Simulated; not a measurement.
Single-point calculation, with input and output: TaN

TaN (P-6m2, 2 atoms in the cell), computed with DFT, PBEsol, plane waves, PAW, no spin polarisation.

The structure derives from an entry of the Crystallography Open Database. Figures and captions count atoms from 1; the log counts them from 0 in places.

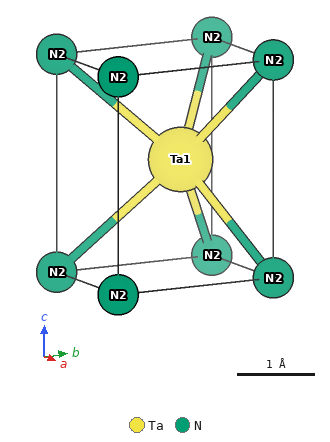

*The input geometry (ball-and-stick view of the cell of the calculation, seen slightly off an axis; atoms are numbered from 1 in the order of the input).*

Near neighbours in the crystal (not all of them lie inside the picture): Ta has 6 N at 2.22 Å and 8 Ta at 2.88 to 2.93 Å; N has 6 Ta at 2.22 Å.

The input
```yaml
crystal:
  lattice:
    - [2.9330540746, 0.0, 0.0]
    - [-1.4665270373, 2.5400993393, 0.0]
    - [0.0, 0.0, 2.8772315286]
  atoms:
    - { symbol: Ta, position: [0.3333333333, 0.6666666667, 0.5] }
    - { symbol: "N", position: [0.0, 0.0, 0.0] }
basis:
  ecutwfc: 420
kpoints:
  mp_grid: { grid: [18, 18, 14] }
hamiltonian:
  xc: pbesol
scf:
  occupations: { method: fermi_dirac, width: 0.15 }
  initial_density: { chi_scale: 0.0 }
output:
  forces: true
  eigenvalues: true
  stress: true
```

Run on 1 thread of AMD EPYC (Zen 3), 32 GiB of memory available, shared host.

Run as:
```bash
dft run input.yaml --threads 1 --pin off --max-ram 3072MiB --backend cpu --events-out ev --progress --plain --runs-dir out
```

Log
```
Engine: dft, x86_64-unknown-linux-gnu
Pseudopotentials: kind: paw
Pseudopotential: Ta, paw, valence charge 13, recommended cutoff 420 eV (normal), Ta.paw
Pseudopotential: N, paw, valence charge 5, recommended cutoff 420 eV (normal), N.paw
Functional definition: PBEsol
  exchange = pbesol_x
  correlation = pbesol_c
Crystal: 2 atoms, lattice volume = 21.436 Å³
Basis set: ecut = 420 eV, 405 PW (Γ), exchange–correlation on 40×40×40 points (8 copies of the dense FFT grid, shifted against one another)
Bands: 13, of which v1, the nominal top of the filled ones, is band 9 counted from 1 (8 counted from 0)
Symmetry: 12 space group operations
Space group: P-6m2 (ITA 187), of the structure as read, at distance tolerance 2.8e-5 Å
k-points: 296 of 4536 (time reversal used)
Non-local potential: Ta, projectors of the file, l = 0: 3, l = 1: 2, l = 2: 2, l = 3: 1
Non-local potential: N, projectors of the file, l = 0: 2, l = 1: 2, l = 2: 1
PAW form: soft (Blöchl's): semilocal exchange-correlation on the pseudo side does not see the compensation charge
PAW frozen core: Ta, regenerated for the run's functional, and the local potential with it (the file was generated under x = pbe(κ = 0.804, μ = 0.2195149727645171), c = pbe(β = 0.06672455060314922))
PAW frozen core: N, regenerated for the run's functional, and the local potential with it (the file was generated under x = pbe(κ = 0.804, μ = 0.2195149727645171), c = pbe(β = 0.06672455060314922))
PAW one-centre angular grid: Ta, 590 points (default); XC on 64 Gauss nodes
PAW one-centre angular grid: N, 110 points (default); XC on 64 Gauss nodes
Initial density: superposition of atomic densities (chi_scale 0, normalization cell)
Initial wavefunctions: pseudopotential atomic-orbital guess
Functional: x = pbesol(κ = 0.804, μ = 0.12345679012345678), c = pbesol(β = 0.046)
SCF iter   1: F=—  HF=-10188.770182 eV  |F-HF|=—  |Δ(HF+E_count)|=         —  Δρ=1.32e-1  dr2=4.46e0  ethr=3.10e-3  ⟨swp⟩=5.2  Hψ=18615  notcnv=0
preconditioner: auto → none  [metal: Δε(μ)=0.030 eV  Ē_g=12.145 eV  σ=0.150 eV  W_gap=0.05  n_scr=8 (ndim 8)  ℏωp=25.4 eV  f_vac=0.000  D(μ)=0.07/eV (n_scr^D=0)  sad-step TF]
SCF iter   2: F=—  HF=-10188.112087 eV  |F-HF|=—  |Δ(HF+E_count)|=   6.58e-1  Δρ=8.29e-2  dr2=1.85e0  ethr=3.10e-3  ⟨swp⟩=2.0  Hψ=7322  notcnv=0
SCF iter   3: F=—  HF=-10187.645441 eV  |F-HF|=—  |Δ(HF+E_count)|=   4.67e-1  Δρ=4.29e-3  dr2=1.75e-3  ethr=3.10e-3  ⟨swp⟩=2.8  Hψ=7072  notcnv=0
SCF iter   4: F=—  HF=-10187.645750 eV  |F-HF|=—  |Δ(HF+E_count)|=   3.09e-4  Δρ=1.02e-3  dr2=1.04e-4  ethr=9.72e-6  ⟨swp⟩=2.6  Hψ=8797  notcnv=0
SCF iter   5: F=—  HF=-10187.645738 eV  |F-HF|=—  |Δ(HF+E_count)|=   1.16e-5  Δρ=1.24e-4  dr2=2.23e-6  ethr=5.76e-7  ⟨swp⟩=2.0  Hψ=5340  notcnv=0
SCF iter   6: F=—  HF=-10187.645754 eV  |F-HF|=—  |Δ(HF+E_count)|=   1.52e-5  Δρ=1.38e-5  dr2=1.83e-8  ethr=5.56e-10  ⟨swp⟩=6.9  Hψ=19800  notcnv=0
SCF iter   7: F=-10187.645754 eV  HF=-10187.645754 eV  |F-HF|=1.96e-10  |Δ(HF+E_count)|=   2.27e-9  Δρ=2.64e-6  dr2=6.16e-10  ethr=1.02e-10  ⟨swp⟩=2.0  Hψ=13650  notcnv=0
SCF 1 converged in 7 iterations: F = -10187.645754 eV  dr2 = 6.16e-10
  greatest PAW one-centre occupation: 1.000 electrons in one spin orbital (limit 2), on the Ta atom at site 0 (counted from 0), in its partial waves of l = 0
SCF converged after 7 iterations
Free energy (F): -10187.645754 eV
Harris-Foulkes:  -10187.645754 eV  (|F-HF|=1.96e-10)
Internal energy: -10187.635985 eV  (E = F + TS)
E sigma→0 (E₀):  -10187.640869 eV
Entropy (-TS):   -0.009769 eV (-4.884 meV/atom)
Fermi energy:    20.227224 eV
--- Per-component energies (eV) ---
  E_band       = -52.370645
  E_kinetic    = 499.306423
  E_local      = -601.236672  (includes V_loc(G=0)·N_el)
  E_nonlocal   = 62.576758
  E_hartree    = 201.915027
  E_xc         = -278.038368
  E_vxc        = -281.842730  (∫ρ·V_xc dr)
  E_paw        = -8395.391471  (= ΣΔE_a)
  E_vpaw       = -135.004817  (= ΣTr[D̂ρ^β])
  E_aug_tail   = 0.000182  (compensation charges beyond the density's cutoff)
  E_ewald      = -1677.009609
  E_core_change = 0.241745  (= ΣΔE_core)
  E_smearing   = -0.009769  (= −TS)
  E_closure    = 0.000000  (closes the sum)
  Σ components = -10187.645754   (vs F -10187.645754, Δ=0.00e0)
--- Forces (eV/Å), atoms counted from 1 ---
  atom   1  Ta     0.00000000     0.00000000     0.00000000
  atom   2  N      0.00000000     0.00000000     0.00000000
  max |Σ_I F_I| component: 3.70e-17 eV/Å
--- Stress (GPa, compression-positive) ---
       -2.999654       0.000000       0.000000
        0.000000      -2.999654       0.000000
        0.000000       0.000000      -2.999579
  P = ⅓ Tr σ = -2.9996 GPa (-29.996 kbar)
--- Band table (eV; the first three rows and the last of 296) ---
  k-point 0: bands = ["-48.1684", "-14.5175", "-14.2529", "-14.2529", "2.4412", "15.6019", "15.6019", "15.9548", "17.2726", "22.4326", "23.8118", "23.8118", "24.2189"]
  k-point 1: bands = ["-48.1658", "-14.5686", "-14.2488", "-14.2488", "2.5491", "15.5498", "15.6447", "15.6447", "17.6093", "22.6213", "23.0735", "23.0735", "24.7678"]
  k-point 2: bands = ["-48.1585", "-14.7093", "-14.2373", "-14.2373", "2.8583", "14.7009", "15.7660", "15.7660", "18.3338", "22.1496", "22.1496", "23.1183", "25.1183"]
  k-point 295: bands = ["-48.0298", "-15.1644", "-14.8850", "-14.8118", "4.5068", "11.8960", "13.6059", "16.2987", "19.8430", "24.7017", "25.2925", "26.9810", "27.8171"]
```

Results in brief

```tsv
quantity	value
outcome	converged
space group (tolerance 0.01 Å)	P-6m2 (187)
electrons treated	18
free energy	−10187.6458 eV
Fermi energy	20.227 eV
gap on the k-point mesh	none (metallic)
pressure	−3.00 GPa
largest force (length of the vector)	under 0.001 eV/Å
wall time	6.2 s
peak memory	0.41 GiB
```

Remarks

Settings chosen away from the usual ones: scf.initial_density.chi_scale set to 0.0. Results for this metal are sensitive to the k-point mesh. Spin–orbit coupling is left out, which matters for Ta.
